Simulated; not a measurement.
# Magnons of NiS

NiS (space group P6₃/mmc, No. 194), a = 3.425 Å and c = 5.340 Å. Magnons computed with PBEsol with a Hubbard term (U − J = 6.0 eV on Ni, a chosen value on which the result depends), from exchange couplings between the atomic moments.

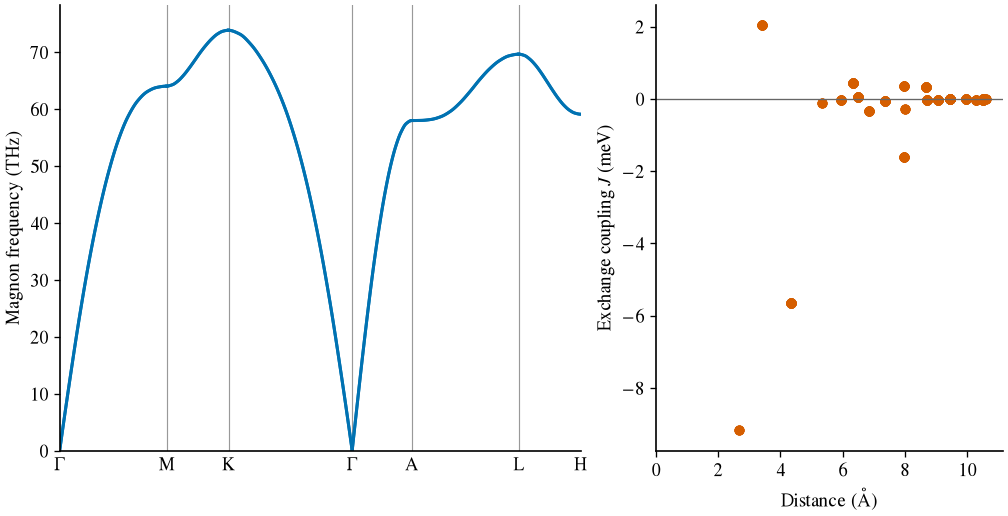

The order computed is antiferromagnetic, with moments of 1.26 μB on Ni. It is the lowest of the few orders that were tried for this material, which needn't be the order found in nature. Two branches, one for each magnetic atom of the cell and coinciding, reach up to 73.85 THz, at K. From Γ towards M the energy starts out roughly in proportion to the wavevector, as it should in an antiferromagnet. The right-hand panel shows the strongest couplings. The largest, −9.2 meV between Ni atoms 2.67 Å apart, favours antiparallel moments. Energies are minus the sum of J e·e′ over all pairs, each counted twice, with unit vectors e. The energy of a magnon is set by couplings divided by the moment that turns. Here that is 1.5 μB an atom, more than the 1.3 μB inside the region counted as the atom: part of the spin density lies outside it. The calculation knows no magnetic anisotropy, which would open a small gap at Γ.

Run time: 14 min on 4 threads of Arm Neoverse V1, shared host (SCF, exchange couplings and bands, from a saved state, PBEsol+U, spin-polarised, NiS, 4 atoms, k-mesh 10×10×6, cutoff 420 eV). The earlier runs whose files it reads are not counted.
